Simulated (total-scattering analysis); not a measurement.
# Thermal motion in rock-salt LiF

512 atoms of rock-salt LiF were heated step by step at zero pressure. The method: classical molecular dynamics, Lennard-Jones and Coulomb ion parameters for SPC/E (Joung and Cheatham, J. Phys. Chem. B 112, 9020 (2008)), full charges. On the left stands the X-ray G(r) at three temperatures, each an average over 5.2 ps, on the right the mean square displacement along one direction. The run at 1550 K is left out, neither a sound crystal nor a full liquid.

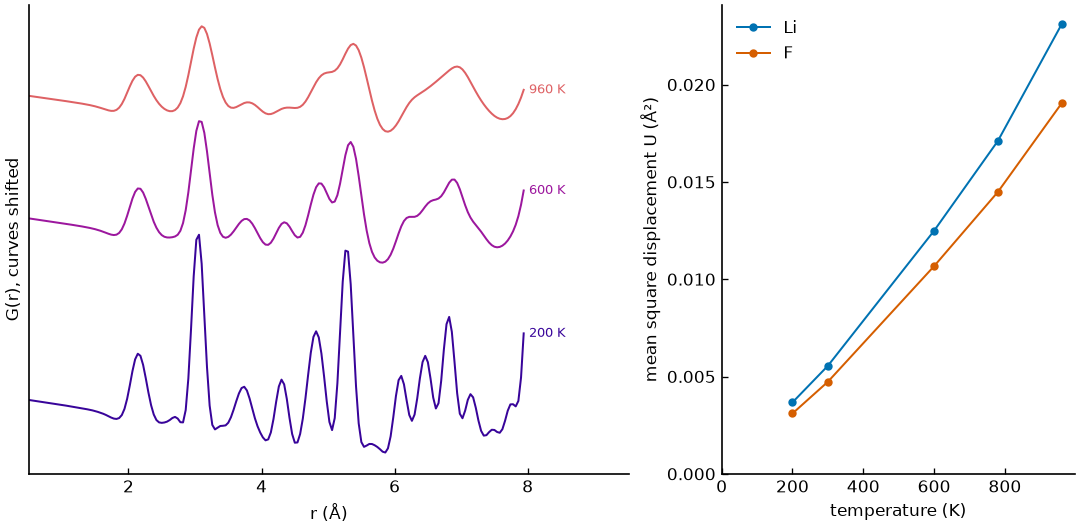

The peaks of G(r) are the distances between atoms; small ripples between them can come from the limited range of Q. Heating makes them wider and lower, since every atom swings further: U of Li grows from 0.0037 Å² at 200 K to 0.023 Å² at 960 K. Over that range T rises 4.8-fold and U between 6.1-fold (F) and 6.3-fold (Li), more than in proportion, since the vibrations aren't quite harmonic. The motion is classical, so U goes to zero with the temperature; real atoms keep their zero-point motion. None of the runs shown melted in its few picoseconds. A small perfect crystal without a surface can be heated well beyond its melting point before it melts.

Values given without a source come from calculations.

The run (LAMMPS, dynamics of 58248 steps in all, LiF, 512 atoms) took 2.4 min on 1 thread of Arm Neoverse V1, shared host.
